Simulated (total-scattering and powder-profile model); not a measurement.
# CsFeMo₂O₈: one structure, two pair distribution functions

CsFeMo₂O₈ (space group P3̄, No. 147), with a = 5.700 Å and c = 8.340 Å (computed by DFT). Both functions were computed from this structure, cut at Q = 35 Å⁻¹.

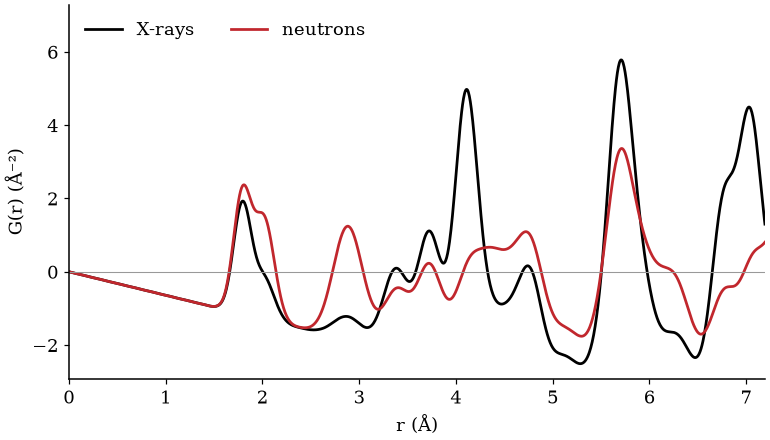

Every pair of atoms contributes at the same distance to both curves, but not with the same weight, since it counts by the product of what both atoms scatter. Cs–Cs pairs, nearest at 5.70 Å, have a weight of 8.31 with X-rays and 0.76 with neutrons (1 would be a pair of average scatterers). X-rays weigh atoms by their electrons (Cs 55, Mo 42, Fe 26 and O 8), neutrons by nuclear scattering lengths (Cs 5.4 fm, Mo 6.7 fm, Fe 9.4 fm and O 5.8 fm). Whether CsFeMo₂O₈ takes this structure at room conditions isn't tested here.
